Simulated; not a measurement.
# IrOF: from a guess to a relaxed structure, part 2 of 3

The task: take a trial cell of IrOF to zero force and stress.

DFT PBE, scalar-relativistic, plane waves, PAW.

## (3) Coarse relaxation

Changes to input.yaml since step 2:

```diff
@@ -26 +26,6 @@
   spin_polarized: true
+relax:
+  adjacent_minimum: "off"
+  f_tol: 0.04
+  max_steps: 70
+  cell: { stress_2d_tol: 0.16 }
```

Started as:

```console
$ dft run input.yaml --threads 1 --pin off --max-ram 2560MiB --backend cpu --events-out ev --progress --plain --runs-dir out
```

What it wrote:

```text
Warning: crystal.periodic: the lattice vector that does not repeat stood 0.000° off the slab's normal, 17.000 Å along it as the deck builds it. The run solves the slab on a vector along the normal, 28.799 Å long, with every atom where it was (on the deck's vector they left 14.50 Å outside them, and the widest stretch free of ions among them is 1.27 Å). A fractional position that the run reports is one of the run's cell, which starts as this one, and not of the deck's: it goes into a deck with that cell's vectors. The slab on that cell runs as it stands in a deck that lists each atom with its symbol and moment, types crystal.periodic and leaves out crystal.checkpoint, crystal.saddle_side, crystal.structure_sha256, crystal.space_group, crystal.setting, crystal.reduce_to_primitive, crystal.supercell, crystal.defects and each atom's wyckoff. Where those keys changed the vectors of the plane, lay the indices of each lattice_plane and lattice_line anew on these rows. Along the normal they count this vector already. An outside_sphere can name other atoms there (type this run's as sites). In the order of the run's atom list the slab is: crystal.lattice: [[3.24586366, 0.0, 0.0], [-1.62293238, 2.81100098, 0.0], [0.0, -0.0, 28.798828240000002]]; position: [0.0, 0.0, 0.2959089275779506]; position: [0.3333333299999999, 0.6666666699999999, 0.2517565256328637]; position: [0.66666667, 0.3333333299999999, 0.33854526922932887];
Warning: the atoms were moved onto the symmetric positions of the space group found under crystal.symmetry.tolerance 1.0e-5 (fractional; no operation is sought that the atoms, as they stand in a round, miss by more than twice it, and no atom is moved by as much as it), and the run uses the moved positions. Before a round's move an operation carried an atom to 3.25e-8 Å from where it should land, the largest such distance. Atom 1 (counting from 0) moved farthest, by 1.87e-8 Å; the longest move in fractions of the cell, of whichever atom, is 4.7e-4 of the tolerance, in 1 round. To run the atoms as typed, lower crystal.symmetry.tolerance until the operations that they miss are no longer found, or set crystal.symmetry.detect: false (a key that needs symmetry detection or time reversal refuses this as the deck is read). The cell that the run holds for the slab and the positions used, fractions of it, in the order of the run's atom list, to be typed as slab_cell_height_set says: crystal.lattice: [[3.2458640024953356, 3.175426480811827e-7, 0.0], [-1.6229322762476677, 2.811000524619073, 0.0], [0.0, 0.0, 28.798828240000002]]; position: [0.0, 0.0, 0.2959089275779506]; position: [0.3333333333333333, 0.6666666666666666, 0.2517565256328637]; position: [0.6666666666666666, 0.33333333333333326, 0.33854526922932887]; The lattice was moved too: crystal.lattice misses the space group found at crystal.symmetry.tolerance 1.0e-5 in a digit that the deck types, which is why this is a warning: making the lattice exact moves one of its numbers by a whole unit of that number's last typed decimal, or more. The operation that it misses by the most changes a squared length by the fraction 5.61e-7. The run uses the lattice that is a stretch of the typed one, with no rotation, onto the one that keeps every operation to a double's rounding (on a very oblique basis the stretch itself rounds by more); the deck's lattice vector that moved farthest moved by 4.67e-7 Å. To run the lattice as typed, set crystal.symmetry.tolerance under 1.69e-7, the least fraction by which an operation that the lattice misses changes a squared length (the same key also sets how far an atom may lie from its image, so lowering it can lose operations that the atoms keep only within it), or set crystal.symmetry.detect: false, as for the atoms. crystal.lattice made exact, in Å and degrees: [[3.2458640024953356, 3.175426480811827e-7, 0.0], [-1.6229322762476677, 2.811000524619073, 0.0], [0.0, 0.0, 28.798828240000002]]. It is of the cell that the run set for the slab: pasted over the deck's crystal.lattice together with the atoms' positions on it (this notice's atoms.positions_frac where the atoms moved, else slab_cell_height_set's deck.positions_frac) it runs the same cell (given as lengths and angles, that cell in the form's own orientation, a rigid turn of the misfit's size from the one run here, for which a checkpoint.post_process_only pass over this run's state can be refused: where this run relaxes nothing, give such a pass this deck's own crystal.lattice, as typed; behind a relaxation, as crystal.lattice, the state's own cell, identity.cell in its checkpoint.json), and a matrix so pasted ends this notice, except on a very skew basis of the lattice, where the rounding of the pasted numbers themselves can read as a misfit: the cell is then moved again, and that move is told again. The lattice as run is in this notice's lattice.as_run_ang field (Run.prep()["deck_notices"] in Python, the deck_notice line of an events file, deck_notices of dft run --dry-run=json, or deck_notices in record.json in the deck's checkpoint.write directory).
Warning: RAYON_NUM_THREADS=1 ignored (pool sized by the plan → 1); use --threads N
crystal.periodic: the lattice vector that does not repeat stood 0.000° off the slab's normal, 17.000 Å along it as the deck builds it. The run solves the slab on a vector along the normal, 28.799 Å long, with every atom where it was (on the deck's vector they left 14.50 Å outside them, and the widest stretch free of ions among them is 1.27 Å). A fractional position that the run reports is one of the run's cell, which starts as this one, and not of the deck's: it goes into a deck with that cell's vectors. The slab on that cell runs as it stands in a deck that lists each atom with its symbol and moment, types crystal.periodic and leaves out crystal.checkpoint, crystal.saddle_side, crystal.structure_sha256, crystal.space_group, crystal.setting, crystal.reduce_to_primitive, crystal.supercell, crystal.defects and each atom's wyckoff. Where those keys changed the vectors of the plane, lay the indices of each lattice_plane and lattice_line anew on these rows. Along the normal they count this vector already. An outside_sphere can name other atoms there (type this run's as sites). In the order of the run's atom list the slab is: crystal.lattice: [[3.24586366, 0.0, 0.0], [-1.62293238, 2.81100098, 0.0], [0.0, -0.0, 28.798828240000002]]; position: [0.0, 0.0, 0.2959089275779506]; position: [0.3333333299999999, 0.6666666699999999, 0.2517565256328637]; position: [0.66666667, 0.3333333299999999, 0.33854526922932887];
Engine: dft, x86_64-unknown-linux-gnu
Pseudopotentials: kind: paw
Pseudopotential: Ir, paw, valence charge 17, recommended cutoff 420 eV (normal), Ir.paw
Pseudopotential: O, paw, valence charge 6, recommended cutoff 420 eV (normal), O.paw
Pseudopotential: F, paw, valence charge 7, recommended cutoff 420 eV (normal), F.paw
Functional definition: PBE
  parameter kappa = 0.804
  parameter beta = 0.06672455060314922
  exchange = pbe_x(kappa = kappa, mu = beta*pi^2/3)
  correlation = pbe_c(beta = beta)
Crystal: 3 atoms, lattice volume = 262.764 Å³
Basis set: ecut = 420 eV, 5221 PW (Γ), exchange–correlation on 48×48×400 points (8 copies of the dense FFT grid, shifted against one another)
Bands: 20, of which v1, the nominal top of the filled ones, is band 15 counted from 1 (14 counted from 0)
Symmetry: 6 space group operations
Space group: P3m1 (ITA 156), of the structure as read, at distance tolerance 6.4e-5 Å
Magnetic group: BNS 156.49 (UNI 1279), of the structure as read, at distance tolerance 6.4e-5 Å
k-points: 7 of 36 (time reversal used)
Non-local potential: Ir, projectors of the file, l = 0: 3, l = 1: 2, l = 2: 2, l = 3: 1
Non-local potential: O, projectors of the file, l = 0: 2, l = 1: 2, l = 2: 1
Non-local potential: F, projectors of the file, l = 0: 2, l = 1: 2, l = 2: 1
PAW form: soft (Blöchl's): semilocal exchange-correlation on the pseudo side does not see the compensation charge
PAW one-centre angular grid: Ir, 590 points (default); XC on 64 Gauss nodes
PAW one-centre angular grid: O, 110 points (default); XC on 64 Gauss nodes
PAW one-centre angular grid: F, 110 points (default); XC on 64 Gauss nodes
Initial density: superposition of atomic densities (neutral atoms: chi_scale 0, normalization atom)
Starting moments: Σ|m| = 1 μB on 1 of 3 sites
Initial wavefunctions: pseudopotential atomic-orbital guess
Functional: x = pbe(κ = 0.804, μ = 0.2195149727645171), c = pbe(β = 0.06672455060314922)
SCF iter   1: F=—  HF=-13307.260915 eV  |F-HF|=—  |Δ(HF+E_count)|=         —  Δρ=3.27e-2 (↑3.27e-2 ↓2.96e-2)  dr2=7.11e0  dr2_m=4.33e-1  M=0.001 μB ∫|m|=0.151 μB  β_m=0.30  ethr=3.10e-3  ⟨swp⟩=10.4  Hψ=1946  notcnv=0
preconditioner: auto → none  [insulator: Δε(μ)=0.402 eV  Ē_g=10.097 eV  σ=0.100 eV  W_gap=1.00  n_scr=16 (ndim 8)  ℏωp=10.2 eV  f_vac=0.813  D(μ)=0.04/eV (n_scr^D=0)  ε∞_Penn≈2.0]
SCF iter   2: F=—  HF=-13308.640459 eV  |F-HF|=—  |Δ(HF+E_count)|=    1.38e0  Δρ=4.16e-2 (↑3.67e-2 ↓4.16e-2)  dr2=3.42e1  dr2_m=2.03e-1  M=0.000 μB ∫|m|=0.197 μB  β_m=0.30  ethr=3.10e-3  ⟨swp⟩=5.0  Hψ=883  notcnv=0  defer=7
SCF iter   3: F=—  HF=-13306.722423 eV  |F-HF|=—  |Δ(HF+E_count)|=    1.92e0  Δρ=1.89e-2 (↑1.89e-2 ↓1.78e-2)  dr2=3.48e0  dr2_m=1.11e-1  M=0.000 μB ∫|m|=0.118 μB  β_m=0.30  ethr=3.10e-3  ⟨swp⟩=4.4  Hψ=764  notcnv=0  defer=14
SCF iter   4: F=—  HF=-13306.430490 eV  |F-HF|=—  |Δ(HF+E_count)|=   2.92e-1  Δρ=1.08e-2 (↑1.08e-2 ↓9.74e-3)  dr2=3.36e-1  dr2_m=5.64e-2  M=0.000 μB ∫|m|=0.107 μB  β_m=0.30  ethr=3.10e-3  ⟨swp⟩=2.8  Hψ=535  notcnv=0  defer=10
SCF iter   5: F=—  HF=-13306.420089 eV  |F-HF|=—  |Δ(HF+E_count)|=   1.04e-2  Δρ=4.56e-3 (↑4.18e-3 ↓4.56e-3)  dr2=1.56e-1  dr2_m=2.86e-2  M=0.000 μB ∫|m|=0.098 μB  β_m=0.30  ethr=1.12e-3  ⟨swp⟩=3.4  Hψ=591  notcnv=0  defer=11
SCF iter   6: F=—  HF=-13306.411951 eV  |F-HF|=—  |Δ(HF+E_count)|=   8.14e-3  Δρ=3.00e-3 (↑3.00e-3 ↓2.46e-3)  dr2=1.97e-2  dr2_m=1.56e-2  M=0.000 μB ∫|m|=0.078 μB  β_m=0.30  ethr=5.19e-4  ⟨swp⟩=3.1  Hψ=436  notcnv=0  defer=11
SCF iter   7: F=—  HF=-13306.413117 eV  |F-HF|=—  |Δ(HF+E_count)|=   1.17e-3  Δρ=1.91e-3 (↑1.86e-3 ↓1.91e-3)  dr2=2.06e-4  dr2_m=8.48e-3  M=0.000 μB ∫|m|=0.066 μB  β_m=0.30  ethr=6.58e-5  ⟨swp⟩=2.4  Hψ=537  notcnv=0  defer=14
SCF iter   8: F=—  HF=-13306.414408 eV  |F-HF|=—  |Δ(HF+E_count)|=   1.29e-3  Δρ=1.43e-3 (↑1.37e-3 ↓1.43e-3)  dr2=4.20e-4  dr2_m=4.66e-3  M=0.000 μB ∫|m|=0.056 μB  β_m=0.30  ethr=6.87e-7  ⟨swp⟩=3.5  Hψ=628  notcnv=0  defer=14
Mixer restart at iter 8: flushing history
spin-set hold released at iteration 8 (site moments contracting): the magnetisation degrees of freedom join the quasi-Newton model from the next iteration; the mixer history was flushed
SCF iter   9: F=—  HF=-13306.415294 eV  |F-HF|=—  |Δ(HF+E_count)|=   8.87e-4  Δρ=1.23e-3 (↑1.23e-3 ↓9.40e-4)  dr2=2.41e-3  dr2_m=2.64e-3  M=0.000 μB ∫|m|=0.047 μB  β_m=0.48  ethr=6.87e-7  ⟨swp⟩=2.6  Hψ=438  notcnv=0  defer=14
SCF iter  10: F=—  HF=-13306.418721 eV  |F-HF|=—  |Δ(HF+E_count)|=   3.43e-3  Δρ=1.73e-3 (↑1.05e-3 ↓1.73e-3)  dr2=3.73e-2  dr2_m=1.05e-3  M=0.000 μB ∫|m|=0.038 μB  β_m=0.15  ethr=6.87e-7  ⟨swp⟩=4.1  Hψ=653  notcnv=0  defer=14  recentre
SCF iter  11: F=—  HF=-13306.415736 eV  |F-HF|=—  |Δ(HF+E_count)|=   2.99e-3  Δρ=6.67e-4 (↑6.67e-4 ↓6.33e-4)  dr2=9.58e-6  dr2_m=1.02e-3  M=0.000 μB ∫|m|=0.036 μB  β_m=0.37  ethr=6.87e-7  ⟨swp⟩=4.1  Hψ=666  notcnv=0  defer=14
SCF iter  12: F=—  HF=-13306.416095 eV  |F-HF|=—  |Δ(HF+E_count)|=   3.59e-4  Δρ=2.18e-4 (↑1.67e-4 ↓2.18e-4)  dr2=9.32e-5  dr2_m=7.10e-5  M=0.000 μB ∫|m|=0.015 μB  β_m=0.36  ethr=3.19e-8  ⟨swp⟩=4.1  Hψ=818  notcnv=0  defer=12
SCF iter  13: F=—  HF=-13306.416124 eV  |F-HF|=—  |Δ(HF+E_count)|=   2.97e-5  Δρ=9.66e-5 (↑8.94e-5 ↓9.66e-5)  dr2=7.62e-6  dr2_m=1.95e-5  M=0.000 μB ∫|m|=0.008 μB  β_m=0.41  ethr=3.19e-8  ⟨swp⟩=3.4  Hψ=652  notcnv=0  defer=12
SCF iter  14: F=—  HF=-13306.416140 eV  |F-HF|=—  |Δ(HF+E_count)|=   1.56e-5  Δρ=3.24e-5 (↑3.24e-5 ↓3.10e-5)  dr2=2.51e-7  dr2_m=2.31e-6  M=0.000 μB ∫|m|=0.001 μB  β_m=0.62  ethr=2.54e-8  ⟨swp⟩=3.2  Hψ=615  notcnv=0  defer=12
SCF iter  15: F=—  HF=-13306.416141 eV  |F-HF|=—  |Δ(HF+E_count)|=   1.11e-6  Δρ=1.64e-5 (↑1.64e-5 ↓1.31e-5)  dr2=2.43e-7  dr2_m=5.00e-7  M=0.000 μB ∫|m|=0.001 μB  β_m=0.76  ethr=3.33e-10  ⟨swp⟩=19.3  Hψ=1888  notcnv=0
iter 16 did not close the SCF: its close was put off for a magnetic moment that had not settled (scf_convergence_deferred on its scf_iter line)
SCF iter  16: F=-13306.416141 eV  HF=-13306.416141 eV  |F-HF|=5.84e-8  |Δ(HF+E_count)|=   2.24e-7  Δρ=3.78e-6 (↑1.38e-6 ↓3.78e-6)  dr2=7.06e-8  dr2_m=9.84e-9  M=0.000 μB ∫|m|=0.000 μB  β_m=0.69  ethr=3.33e-10  ⟨swp⟩=5.6  Hψ=1348  notcnv=0
iter 17 did not close the SCF: its close was put off for a magnetic moment that had not settled (scf_convergence_deferred on its scf_iter line)
SCF iter  17: F=-13306.416141 eV  HF=-13306.416141 eV  |F-HF|=2.15e-10  |Δ(HF+E_count)|=   1.58e-8  Δρ=6.69e-7 (↑6.44e-7 ↓6.69e-7)  dr2=6.72e-10  dr2_m=7.88e-10  M=0.000 μB ∫|m|=0.000 μB  β_m=0.74  ethr=2.35e-10  ⟨swp⟩=4.4  Hψ=1286  notcnv=0
iter 18 did not close the SCF: its close was put off for a magnetic moment that had not settled (scf_convergence_deferred on its scf_iter line)
SCF iter  18: F=-13306.416141 eV  HF=-13306.416141 eV  |F-HF|=9.09e-12  |Δ(HF+E_count)|=  6.49e-10  Δρ=2.90e-7 (↑2.90e-7 ↓1.27e-7)  dr2=1.31e-10  dr2_m=7.96e-11  M=0.000 μB ∫|m|=0.000 μB  β_m=0.72  ethr=2.24e-12  ⟨swp⟩=2.9  Hψ=1035  notcnv=0
SCF iter  19: F=-13306.416141 eV  HF=-13306.416141 eV  |F-HF|=6.62e-10  |Δ(HF+E_count)|=  1.15e-10  Δρ=1.90e-7 (↑1.78e-7 ↓1.90e-7)  dr2=6.46e-10  dr2_m=7.95e-12  M=0.000 μB ∫|m|=0.000 μB  ethr=1.00e-12  ⟨swp⟩=2.1  Hψ=1018  notcnv=0
WARN: the starting moments were not kept: the SCF closed with an absolute magnetisation of 3.1e-6 μB, where they sum to 1 μB in size (1 site). That is at most 0.1 of that sum. Measured as dr2_m measures the in/out step, that magnetisation stands 2.3e-12 eV from none, at or under the dr2_threshold of 1.0e-7 eV: it is no larger than a step whose dr2_m would equal this threshold. The system may hold no moment; this SCF shows only that its start led to no more than that. To try another start: raise the starting moments (crystal.atoms[].spin, magnetization.per_species, magnetization.initial_magnetization, or on a non-collinear deck that types none of these the spinor_matrix: blocks that start its atoms; where the total moment is fixed, keep their sum and leave initial_magnetization as it is; typed ones take the place of any that the run laid by itself, positive ones on a crystal's lanthanoids without a Hubbard term where scf.initial_density.shell_occupations: [] is typed) or, if the notice of its spin-set hold's release reads "site moments contracting" or "site moments show no strong build", lengthen the hold (scf.mixing.spin_hold: { on: { confirm: 4 } }). Each may lead to a state that holds a moment. A second SCF, from the converged charge density, with the starting moments and any scf.initial_density.shell_occupations laid on it anew, would have followed, and was not run: the deck does not ask for one (magnetization.retry_lost_moments is false, the default). To let it run, set magnetization.retry_lost_moments: true and run the deck again, where that key's refused combinations let it; where memory then withholds it, that run's warning says so.
SCF 1 converged in 19 iterations: F = -13306.416141 eV  dr2 = 6.46e-10
relax step   1: F+E_penalty+E_count = -13306.41614124 eV  Δ(F+E_penalty+E_count) = +0.000e0 eV  max|allowed force component| = 4.846e0 eV/Å  Δτ_max = 0.0000 Å  P = -9.687 N/m  Ω = 262.764 Å³  fix = [c, alpha, beta]  reactions: c +0.000 N/m  (19 SCF iters, dr2 threshold 1.00e-7 eV, accepted)
[... 27 lines left out ...]
relax step   2: F+E_penalty+E_count = -13307.48324131 eV  Δ(F+E_penalty+E_count) = -1.067e0 eV  max|allowed force component| = 1.269e0 eV/Å  Δτ_max = 0.1949 Å  P = -7.502 N/m  Ω = 259.633 Å³  energy of the carried Pulay correction = +1.943e-3 eV  fix = [c, alpha, beta]  reactions: c -0.000 N/m  (14 SCF iters, dr2 threshold 3.00e-7 eV, accepted)
[... 65 lines left out ...]
relax step   5: F+E_penalty+E_count = -13307.68640922 eV  Δ(F+E_penalty+E_count) = -6.411e-3 eV  max|allowed force component| = 8.588e-2 eV/Å  Δτ_max = 0.0208 Å  P = -0.230 N/m  Ω = 250.270 Å³  energy of the carried Pulay correction = +7.896e-3 eV  fix = [c, alpha, beta]  reactions: c -0.000 N/m  (11 SCF iters, dr2 threshold 3.00e-7 eV, accepted)
[... 63 lines left out ...]
relax step   9: F+E_penalty+E_count = -13307.68170268 eV  Δ(F+E_penalty+E_count) = +9.781e-4 eV  max|allowed force component| = 1.141e-2 eV/Å  Δτ_max = 0.0000 Å  P = -0.031 N/m  Ω = 248.188 Å³  fix = [c, alpha, beta]  reactions: c -0.000 N/m  stress off target by 3.07e-2 N/m on what of the cell is left free  SCF on the basis re-selected at this cell (its energy is not comparable with the rows above)  (7 SCF iters)
[... 1 line left out ...]
SCF converged after 7 iterations
Magnetization: 0.0000 μB (15.0000 up, 15.0000 down)
Absolute magnetization: 0.0000 μB (∫|ρ↑−ρ↓|, with the PAW one-centre terms)
Spin contamination: 0.0000 ħ² per cell (⟨S²⟩ above its minimum at these occupations)
Per-site moments (μB) at R_I (Å): [(3.757049858062844e-8, 0.8369597064485956), (-8.228538289942869e-8, 0.8369597064485956), (1.11952518150995e-8, 0.8929431244420577)]
Free energy (F): -13307.681703 eV
Harris-Foulkes:  -13307.681703 eV  (|F-HF|=8.91e-11)
Internal energy: -13307.681703 eV  (E = F + TS)
E sigma→0 (E₀):  -13307.681703 eV
Fermi energy:    -5.355939 eV
--- Per-component energies (eV) ---
  E_band       = -827.089979
  E_kinetic    = 1001.947707
  E_local      = -61489.190661  (includes V_loc(G=0)·N_el)
  E_nonlocal   = 196.176354
  E_hartree    = 30144.541335
  E_xc         = -418.133364
  E_vxc        = -491.855784  (∫ρ·V_xc dr)
  E_paw        = -9581.728361  (= ΣΔE_a)
  E_vpaw       = -333.254634  (= ΣTr[D̂ρ^β])
  E_aug_tail   = 0.004464  (compensation charges beyond the density's cutoff)
  E_ewald      = 26838.700824
  E_smearing   = -0.000000  (= −TS)
  E_closure    = 0.000000  (closes the sum)
  Σ components = -13307.681703   (vs F -13307.681703, Δ=0.00e0)
--- Forces (eV/Å), atoms counted from 1 ---
  atom   1  Ir     0.00000000     0.00000000    -0.01140477
  atom   2  O      0.00000000     0.00000000     0.00821391
  atom   3  F     -0.00000000    -0.00000000     0.00319870
  max |Σ_I F_I| component: 7.84e-6 eV/Å
--- 2D stress c σ (N/m, compression-positive) ---
       -0.030665       0.000000      -0.000000
        0.000000      -0.030665       0.000000
       -0.000000       0.000000      -0.000000
  P = ½ c Tr σ = -0.0307 N/m
--- Band table (eV; the first three rows and the last of 14) ---
  k-point 0 ↑: bands = ["-98.1485", "-55.1795", "-55.1795", "-54.7519", "-30.9714", "-25.5950", "-13.6803", "-13.6803", "-13.4368", "-10.8617", "-10.8617", "-10.5546", "-7.6299", "-7.6299", "-6.0431", "-3.3582", "-3.2560", "-3.2560", "-0.8105", "-0.1061"]
  k-point 1 ↑: bands = ["-98.1472", "-55.2168", "-55.1881", "-54.7459", "-30.9159", "-25.5256", "-13.7962", "-13.4510", "-13.0998", "-11.5751", "-11.1255", "-10.3647", "-7.5977", "-7.3016", "-5.9070", "-3.8980", "-3.3392", "-2.4423", "-0.1630", "0.4778"]
  k-point 2 ↑: bands = ["-98.1445", "-55.2907", "-55.2052", "-54.7340", "-30.8206", "-25.3581", "-13.8408", "-13.2459", "-13.0938", "-11.5884", "-11.3325", "-10.3952", "-7.3283", "-6.8674", "-6.2921", "-4.5296", "-3.4824", "-0.2973", "1.3653", "2.0351"]
  k-point 6 ↓: bands = ["-98.1425", "-55.2868", "-55.2773", "-54.7250", "-30.7580", "-25.2135", "-13.5384", "-13.2743", "-12.7442", "-12.4053", "-11.0028", "-10.5178", "-7.1834", "-7.1726", "-6.2027", "-4.2605", "-4.1366", "2.3699", "4.3197", "4.3936"]
--- Relaxed structure (7 steps of the walk, 7 accepted, 2 SCFs on fresh bases) ---
  F+E_penalty+E_count = -13307.68170268 eV   max|allowed force component| = 1.141e-2 eV/Å   (the final SCF, on the basis selected at the relaxed cell)
  cell:  # Å, volume = 248.1885 Å³
    - [3.1545549463990734, 3.0860988951428365e-7, -5.377985823394922e-127]
    - [-1.5772777404635407, 2.7319245669105108, 1.0745632433839137e-126]
    - [-4.771602140330211e-126, 8.254062905029338e-126, 28.798828240000002]
  atoms:
    - { symbol: Ir, position: [-2.1526675306052028e-33, -1.0353229852263334e-33, 0.2922122711889836] }
    - { symbol: O, position: [0.3333333333333332, 0.6666666666666665, 0.26115953159044836] }
    - { symbol: F, position: [0.6666666666666665, 0.33333333333333326, 0.3328389196607111] }
--- Löwdin populations: 3 sites ---
  site symbol       q [e]    m [muB]
     0     Ir     15.8782     0.0000
     1      O      6.5489    -0.0000
     2      F      7.4662     0.0000
  spilling = 0.003558 (of n_electrons = 30.000000)
```

It took 1.7 min on 1 thread of Intel Xeon at 2.70GHz, shared host; peak memory 0.51 GiB.

The steps of the relaxation:

```
step  energy from step 1 (eV/cell)  largest force component (eV/Å)  area (Å²)
   1                        0.0000                          4.8460      9.124
   2                       -1.0671                          1.2695      9.015
   3                       -1.1501                          1.1190      8.960
   4                       -1.2639                          0.4478      8.645
   5                       -1.2703                          0.0859      8.690
   6                       -1.2708                          0.0125      8.678
   7                       -1.2648                          0.0118      8.678
   8                       -1.2665                          0.0114      8.618
   9                       -1.2656                          0.0114      8.618
```

Step 1 is the start. The plane-wave basis is chosen anew at steps 7, 9, where the geometry repeats and the energy can jump. The program itself set the box along c to 28.8 Å, to cut off the images.

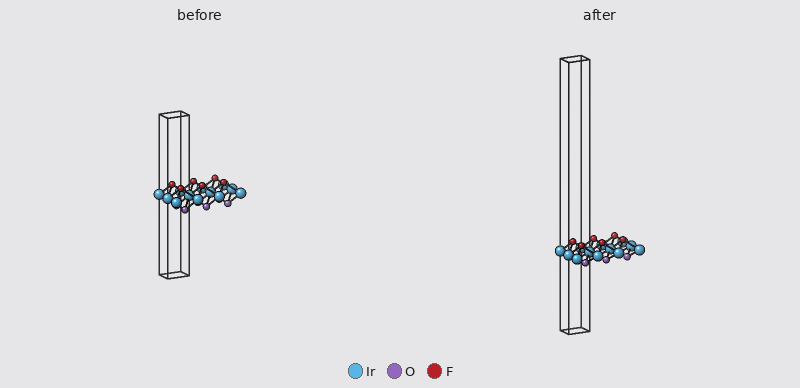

The sheet before (left) and after (right) the relaxation, at one scale.

```
                                               before          after
                                 a (Å)          3.246          3.155
                                 b (Å)          3.246          3.155
                                 γ (°)          120.0          120.0
                        area (Å²/atom)           3.04           2.87
thickness between outermost nuclei (Å)           2.50           2.06
                 shortest distance (Å)          2.240          2.029
                           layer group  p3m1 (No. 69)  p3m1 (No. 69)
```

Per atom:

```
atom  Löwdin electrons
 Ir1             15.88
  O2              6.55
  F3              7.47
```

[end of part 2 of 3]
